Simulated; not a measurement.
**C: geometry relaxation (part 1 of 2)**

- system: C (R-3m, 8 atoms in the cell)
- method: DFT, r2SCAN+rVV10, plane waves, PAW, no spin polarisation

The structure derives from a Materials Project entry. The geometry comes from this level: pbe-d3bj.

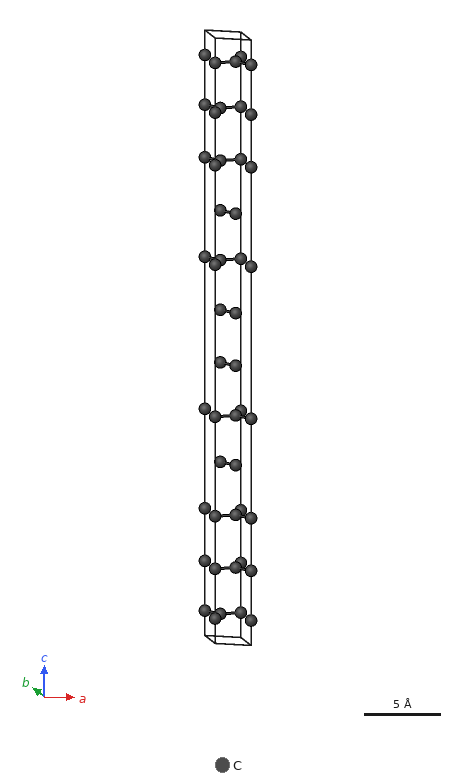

Fig. 1: The input geometry (ball-and-stick view of the cell 3 times as large as that of the calculation, set on its symmetry axes, seen slightly off an axis). An atom can appear more than once, as a periodic image.

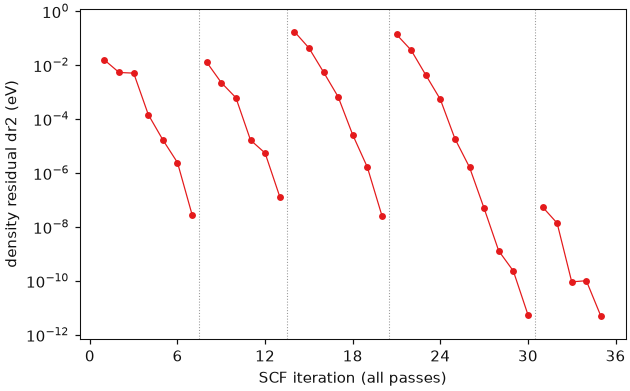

Fig. 2: Convergence of the self-consistent field: density residual dr2 against the SCF iteration. The dotted lines part the SCF passes of the relaxation: geometry steps, rejected trials and re-solves on a re-selected basis. The 5 passes take 5 to 10 iterations each, 35 in all.

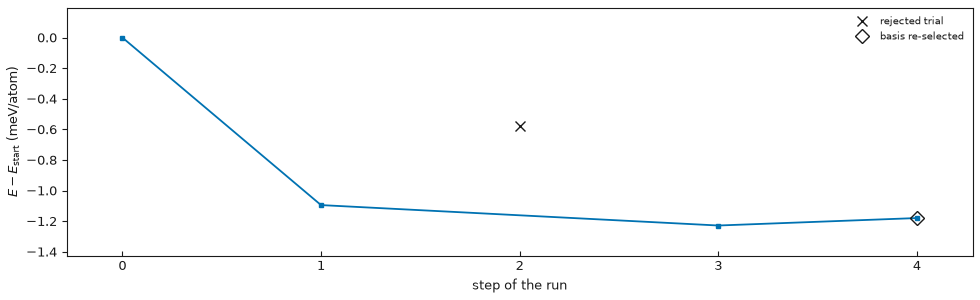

Fig. 3: Progress of the relaxation, step by step (the first geometry is step 0 here and step 1 in the log).

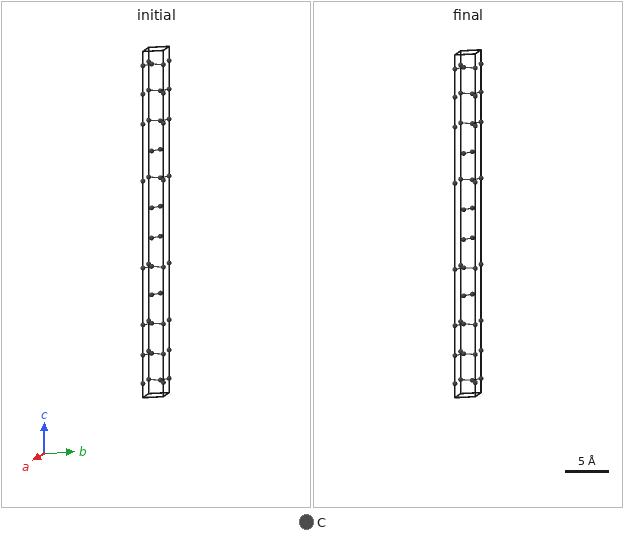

Fig. 4: Before (left) and after (right) the relaxation, at one scale (ball-and-stick view of the cell 3 times as large as that of the calculation, set on its symmetry axes, seen slightly off an axis). The energy falls by 1.2 meV per atom in 3 geometry steps. The largest force component goes from 0.0055 to 0.0015 eV/Å. Pressure: −3.32 GPa at the start and 0.02 GPa at the end. The line search rejected the trial step at point 2 (counted from 0) and went back. The largest moves relative to the cell, 0.004 Å, are those of C2, C3, C4 and C7. The drawn cell changes as follows: a = b 2.465 → 2.455 Å (−0.4 %), c 41.276 → 40.864 Å (−1.0 %); the volume changes by −1.8 %. Among the contacts that change: C1–C6 1.423 → 1.417 Å. The space group stays R-3m (No. 166). A last SCF at the same geometry on a re-selected plane-wave basis shifts the energy by +0.0 meV per atom. (Atoms are counted from 1 in the order of the input.)

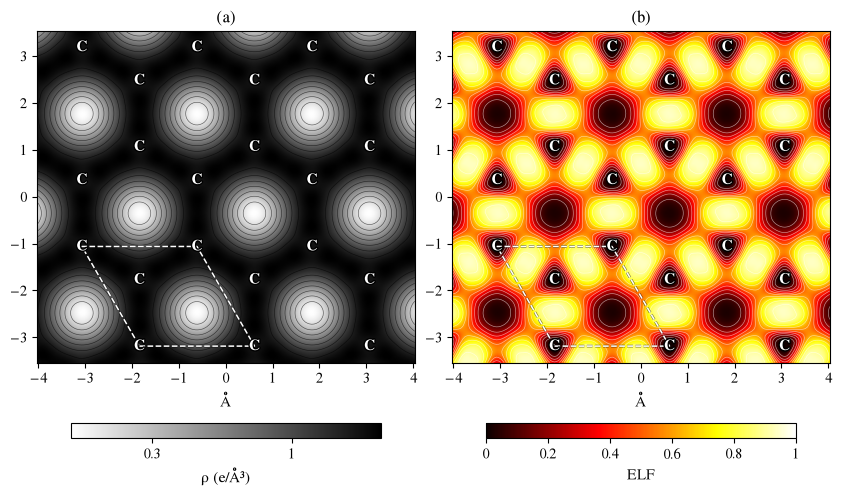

Fig. 5: (a) valence charge density (pseudo); (b) electron localisation function on the (001) plane of the conventional cell. Atoms in the plane: C. C–C (1.42 Å): ρ at the midpoint is about 2.1 e/Å³; the ELF peaks at about 0.95 between the atoms, as expected for localised, shared-pair bonding. Away from the nuclei the density in this plane falls to 0.15 e/Å³ at its lowest. In a PAW calculation such maps are meaningful between the atoms, not at the nuclei.

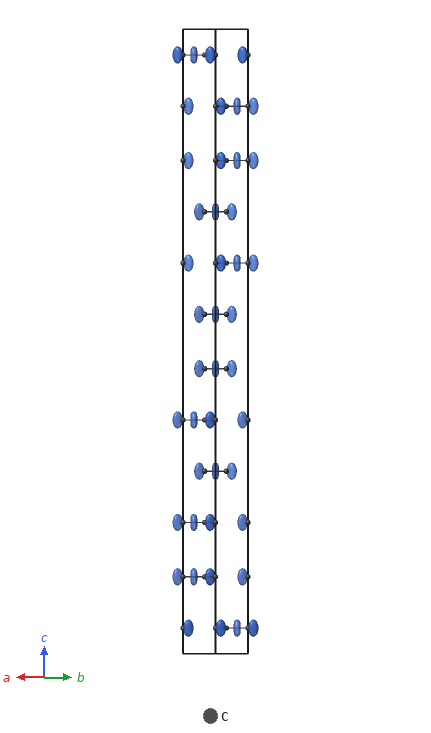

Fig. 6: Isosurface of the electron localisation function at 0.85 (blue), seen along [110]. Only the valence region is drawn (cores and ρ < 0.01 e/Å³ removed). Sticks mark near contacts. The outline is the cell set on symmetry axes. The ELF exceeds this value in 36 regions between bonded C–C atoms (shared pairs), counted in one cell of 24 atoms. Profiles from the grid: C–C (1.42 Å): the ELF peaks at about 0.95 between the atoms, which marks a covalent bond.

These pictures come from the run below.

## The input
```yaml
crystal:
  lattice:
    - [1.2323796779, 0.7115147388, 13.7587432005]
    - [-1.2323796779, 0.7115147388, 13.7587432005]
    - [0.0, -1.4230294776, 13.7587432005]
  atoms:
    - { symbol: C, position: [0.0410740636, 0.0410740636, 0.0410740636] }
    - { symbol: C, position: [0.876774352, 0.876774352, 0.876774352] }
    - { symbol: C, position: [0.7898988196, 0.7898988196, 0.7898988196] }
    - { symbol: C, position: [0.123225648, 0.123225648, 0.123225648] }
    - { symbol: C, position: [0.9589259364, 0.9589259364, 0.9589259364] }
    - { symbol: C, position: [0.3744071659, 0.3744071659, 0.3744071659] }
    - { symbol: C, position: [0.2101011804, 0.2101011804, 0.2101011804] }
    - { symbol: C, position: [0.6255928341, 0.6255928341, 0.6255928341] }
kpoints:
  mp_grid: { grid: [10, 10, 10] }
hamiltonian:
  xc: r2scan
  dispersion: rvv10
scf:
  occupations: { method: fermi_dirac, width: 0.02 }
relax:
  f_tol: 0.005
  cell: {}
output:
  write_density: true
  write_potential: true
  elf: true
  volumetric_format: npy
```

Run as:
```bash
dft run input.yaml --threads 4 --pin off --max-ram 5529MiB --backend cpu --events-out ev --progress --plain --runs-dir out
```

## What the program printed
```
basis.fft_grid_basis auto: the FFT boxes are laid along the combinations [[1, -1, 0], [0, 1, 0], [0, -1, 1]] of the cell's own vectors, 2.465, 13.832 and 2.465 Å long. The dense box has 24×120×24 points. Along the cell's own vectors, as sized, it would have 120×120×120, 25.00 times as many. Of the 12 symmetry operations that the crystal satisfies within crystal.symmetry.tolerance (time reversal apart; of a slab, those that keep its plane) the dense box along the cell's own vectors carries 12, and the one as laid loses 8 of those. basis.fft_grid_basis: typed keeps the cell's own vectors: state it where this run's energies or levels are differenced outside the engine with another run's, or held beside a run that keeps those vectors. Those combinations have planes normal to reciprocal vector 3, as the cell's own vectors have. Each planar average written beside output.write_density, output.write_potential has a row for each plane of the box: 24. The volumetric files lie along those combinations, not along the cell's own vectors: a cube or XSF file states them, and fields.json those of NumPy files.
Engine: dft, aarch64-unknown-linux-gnu
Pseudopotentials: kind: paw
Pseudopotential: C, paw, valence charge 4, recommended cutoff 500 eV (meta_gga), C.paw
Functional definition: r2SCAN+rVV10
  parameter k0 = 0.174
  parameter k1 = 0.065
  parameter a1 = 4.9479
  exchange = r2scan_x(k0 = k0, k1 = k1, a1 = a1)
  correlation = r2scan_c + rvv10(11.95, 0.0093)
Crystal: 8 atoms, lattice volume = 72.387 Å³
Basis set: ecut = 500 eV, 1863 PW (Γ), FFT grids on a1−a2, a2, −a2+a3, exchange–correlation on 96×480×96 points (64 copies of the dense FFT grid, shifted against one another)
Bands: 24, of which v1, the nominal top of the filled ones, is band 16 counted from 1 (15 counted from 0)
Symmetry: 12 space group operations
Space group: R-3m (ITA 166), of the structure as read, at distance tolerance 4.2e-5 Å
k-points: 116 of 1000
Non-local potential: C, projectors of the file, l = 0: 2, l = 1: 2, l = 2: 1
PAW form: soft (Blöchl's): semilocal exchange-correlation on the pseudo side does not see the compensation charge
rVV10 density: all electrons in the spheres
PAW frozen core: C, regenerated for the run's functional (the file was generated under x = pbe(κ = 0.804, μ = 0.2195149727645171), c = pbe(β = 0.06672455060314922))
PAW one-centre angular grid: C, 302 points (default); XC on 239 of its mesh's 2573 points in the sphere
Initial density: superposition of atomic densities (neutral atoms: chi_scale 0, normalization atom), corrected by the library's trained network
Initial wavefunctions: pseudopotential atomic-orbital guess
Functional: x = r2scan, c = r2scan + rvv10(b = 11.95, C = 0.0093); τ floored in thin density (d = 2e-4 eV/Å³)
SCF iter   1: F=—  HF=-2011.811651 eV  |F-HF|=—  |Δ(HF+E_count)|=         —  Δρ=7.83e-3  dr2=1.54e-2  dr2_τ=1.58e0  ethr=1.77e-3  ⟨swp⟩=6.9  Hψ=14251  notcnv=0
preconditioner: auto → none  [insulator: Δε(μ)=1.297 eV  Ē_g=16.526 eV  σ=0.020 eV  W_gap=1.00  n_scr=10 (ndim 8)  ℏωp=24.7 eV  f_vac=0.018  D(μ)=0.00/eV (n_scr^D=0)  ε∞_Penn≈3.2]
SCF iter   2: F=—  HF=-2011.959091 eV  |F-HF|=—  |Δ(HF+E_count)|=   1.47e-1  Δρ=4.82e-3  dr2=5.33e-3  dr2_τ=3.05e-4  ethr=4.82e-5  ⟨swp⟩=2.5  Hψ=6347  notcnv=0  defer=357
SCF iter   3: F=—  HF=-2011.960482 eV  |F-HF|=—  |Δ(HF+E_count)|=   1.39e-3  Δρ=1.34e-3  dr2=5.04e-3  dr2_τ=1.13e-4  ethr=1.67e-5  ⟨swp⟩=2.5  Hψ=4737  notcnv=0  defer=349
SCF iter   4: F=—  HF=-2011.959137 eV  |F-HF|=—  |Δ(HF+E_count)|=   1.35e-3  Δρ=5.47e-4  dr2=1.46e-4  dr2_τ=1.01e-5  ethr=1.57e-5  ⟨swp⟩=2.2  Hψ=4246  notcnv=0  defer=355
SCF iter   5: F=—  HF=-2011.959094 eV  |F-HF|=—  |Δ(HF+E_count)|=   4.31e-5  Δρ=2.34e-4  dr2=1.68e-5  dr2_τ=1.49e-6  ethr=4.57e-7  ⟨swp⟩=2.1  Hψ=4194  notcnv=0  defer=355
SCF iter   6: F=—  HF=-2011.959094 eV  |F-HF|=—  |Δ(HF+E_count)|=   6.51e-9  Δρ=8.71e-5  dr2=2.42e-6  dr2_τ=8.83e-8  ethr=5.25e-8  ⟨swp⟩=2.6  Hψ=3868  notcnv=0  defer=355
SCF iter   7: F=-2011.959094 eV  HF=-2011.959094 eV  |F-HF|=2.53e-8  |Δ(HF+E_count)|=   6.07e-9  Δρ=9.71e-6  dr2=2.83e-8  dr2_τ=3.50e-9  ethr=3.13e-10  ⟨swp⟩=7.3  Hψ=17810  notcnv=0
SCF 1 converged in 7 iterations: F = -2011.959094 eV  dr2 = 2.83e-8
  greatest PAW one-centre occupation: 0.684 electrons in one spin orbital (limit 2), on the C atom at site 4 (counted from 0), in its partial waves of l = 0
relax step   1: F+E_penalty+E_count = -2011.95909362 eV  Δ(F+E_penalty+E_count) = +0.000e0 eV  max|allowed force component| = 5.544e-3 eV/Å  Δτ_max = 0.0000 Å  P = -3.322 GPa  Ω = 72.387 Å³  (7 SCF iters, dr2 threshold 1.00e-7 eV, accepted)
Crystal: 8 atoms, lattice volume = 71.367 Å³
Basis set: ecut = 500 eV, 1831 PW (Γ), FFT grids on a1−a2, a2, −a2+a3, exchange–correlation on 96×480×96 points (64 copies of the dense FFT grid, shifted against one another)
rVV10 density: all electrons in the spheres
Initial density: handed on by an earlier stage of this run
Initial wavefunctions: those handed on with the density
iter 1 solved again at ethr=4.35e-5 eV; its pass at ethr=3.10e-3 eV (dr2=1.39e-2 eV) is discarded
SCF iter   1: F=—  HF=-2011.962900 eV  |F-HF|=—  |Δ(HF+E_count)|=         —  Δρ=4.30e-3  dr2=1.28e-2  dr2_τ=1.16e-2  ethr=4.35e-5  ⟨swp⟩=2.6  Hψ=15900  notcnv=0  defer=4
preconditioner: auto → none  [insulator: Δε(μ)=1.283 eV  Ē_g=16.666 eV  σ=0.020 eV  W_gap=1.00  n_scr=10 (ndim 8)  ℏωp=24.9 eV  f_vac=0.015  D(μ)=0.00/eV (n_scr^D=0)  ε∞_Penn≈3.2]
SCF iter   2: F=—  HF=-2011.968226 eV  |F-HF|=—  |Δ(HF+E_count)|=   5.33e-3  Δρ=1.51e-3  dr2=2.24e-3  dr2_τ=5.44e-5  ethr=4.00e-5  ⟨swp⟩=4.2  Hψ=5902  notcnv=0  defer=23
SCF iter   3: F=—  HF=-2011.967950 eV  |F-HF|=—  |Δ(HF+E_count)|=   2.76e-4  Δρ=8.20e-4  dr2=6.17e-4  dr2_τ=1.68e-5  ethr=7.00e-6  ⟨swp⟩=3.2  Hψ=5238  notcnv=0  defer=56
SCF iter   4: F=—  HF=-2011.967842 eV  |F-HF|=—  |Δ(HF+E_count)|=   1.08e-4  Δρ=2.46e-4  dr2=1.66e-5  dr2_τ=8.85e-7  ethr=1.93e-6  ⟨swp⟩=2.2  Hψ=4126  notcnv=0  defer=53
SCF iter   5: F=—  HF=-2011.967852 eV  |F-HF|=—  |Δ(HF+E_count)|=   9.54e-6  Δρ=8.19e-5  dr2=5.46e-6  dr2_τ=1.51e-7  ethr=5.18e-8  ⟨swp⟩=2.4  Hψ=4500  notcnv=0  defer=48
SCF iter   6: F=-2011.967852 eV  HF=-2011.967852 eV  |F-HF|=8.91e-8  |Δ(HF+E_count)|=  8.95e-10  Δρ=2.14e-5  dr2=1.34e-7  dr2_τ=8.88e-9  ethr=2.50e-9  ⟨swp⟩=7.8  Hψ=18273  notcnv=0
SCF 2 converged in 6 iterations: F = -2011.967852 eV  dr2 = 1.34e-7
  greatest PAW one-centre occupation: 0.686 electrons in one spin orbital (limit 2), on the C atom at site 4 (counted from 0), in its partial waves of l = 0
relax step   2: F+E_penalty+E_count = -2011.96785169 eV  Δ(F+E_penalty+E_count) = -8.758e-3 eV  max|allowed force component| = 7.608e-3 eV/Å  Δτ_max = 0.0140 Å  P = -1.024 GPa  Ω = 71.367 Å³  energy of the carried Pulay correction = +3.602e-4 eV  (6 SCF iters, dr2 threshold 8.00e-7 eV, accepted)
Crystal: 8 atoms, lattice volume = 70.890 Å³
rVV10 density: all electrons in the spheres
iter 1 solved again at ethr=5.44e-4 eV; its pass at ethr=3.10e-3 eV (dr2=1.74e-1 eV) is discarded
SCF iter   1: F=—  HF=-2011.917013 eV  |F-HF|=—  |Δ(HF+E_count)|=         —  Δρ=1.77e-2  dr2=1.76e-1  dr2_τ=2.06e-1  ethr=5.44e-4  ⟨swp⟩=1.4  Hψ=17057  notcnv=0  defer=3
preconditioner: auto → none  [insulator: Δε(μ)=1.241 eV  Ē_g=16.697 eV  σ=0.020 eV  W_gap=1.00  n_scr=10 (ndim 8)  ℏωp=24.9 eV  f_vac=0.009  D(μ)=0.00/eV (n_scr^D=0)  ε∞_Penn≈3.2]
SCF iter   2: F=—  HF=-2011.971866 eV  |F-HF|=—  |Δ(HF+E_count)|=   5.49e-2  Δρ=6.49e-3  dr2=4.33e-2  dr2_τ=7.32e-4  ethr=5.44e-4  ⟨swp⟩=3.8  Hψ=7372  notcnv=0  defer=110
SCF iter   3: F=—  HF=-2011.963136 eV  |F-HF|=—  |Δ(HF+E_count)|=   8.73e-3  Δρ=4.40e-3  dr2=5.53e-3  dr2_τ=2.45e-4  ethr=1.35e-4  ⟨swp⟩=2.6  Hψ=4854  notcnv=0  defer=298
SCF iter   4: F=—  HF=-2011.963698 eV  |F-HF|=—  |Δ(HF+E_count)|=   5.62e-4  Δρ=1.32e-3  dr2=6.71e-4  dr2_τ=1.84e-5  ethr=1.73e-5  ⟨swp⟩=2.5  Hψ=4657  notcnv=0  defer=346
SCF iter   5: F=—  HF=-2011.963707 eV  |F-HF|=—  |Δ(HF+E_count)|=   9.05e-6  Δρ=3.73e-4  dr2=2.60e-5  dr2_τ=2.10e-6  ethr=2.10e-6  ⟨swp⟩=2.5  Hψ=3857  notcnv=0  defer=349
SCF iter   6: F=—  HF=-2011.963738 eV  |F-HF|=—  |Δ(HF+E_count)|=   3.07e-5  Δρ=9.70e-5  dr2=1.65e-6  dr2_τ=1.79e-7  ethr=8.13e-8  ⟨swp⟩=2.5  Hψ=4429  notcnv=0  defer=342
SCF iter   7: F=-2011.963740 eV  HF=-2011.963740 eV  |F-HF|=2.72e-8  |Δ(HF+E_count)|=   2.66e-6  Δρ=1.15e-5  dr2=2.62e-8  dr2_τ=3.16e-9  ethr=2.50e-9  ⟨swp⟩=9.2  Hψ=17530  notcnv=0
SCF 3 converged in 7 iterations: F = -2011.963740 eV  dr2 = 2.62e-8
  greatest PAW one-centre occupation: 0.688 electrons in one spin orbital (limit 2), on the C atom at site 4 (counted from 0), in its partial waves of l = 0
relax step   3: F+E_penalty+E_count = -2011.96374025 eV  Δ(F+E_penalty+E_count) = +4.111e-3 eV  max|allowed force component| = 3.743e-2 eV/Å  Δτ_max = 0.0665 Å  P = +0.483 GPa  Ω = 70.890 Å³  energy of the carried Pulay correction = +5.307e-4 eV  (7 SCF iters, dr2 threshold 8.00e-7 eV, rejected (line search))
Crystal: 8 atoms, lattice volume = 71.100 Å³
rVV10 density: all electrons in the spheres
iter 1 solved again at ethr=4.19e-4 eV; its pass at ethr=3.10e-3 eV (dr2=1.34e-1 eV) is discarded
```

Cost: the r2SCAN+rVV10 relaxation behind this (8 atoms in its input) took 55 s on 4 threads of Arm Neoverse V1, with a peak memory of 0.85 GiB. The host was shared with other jobs. The program was a development build.
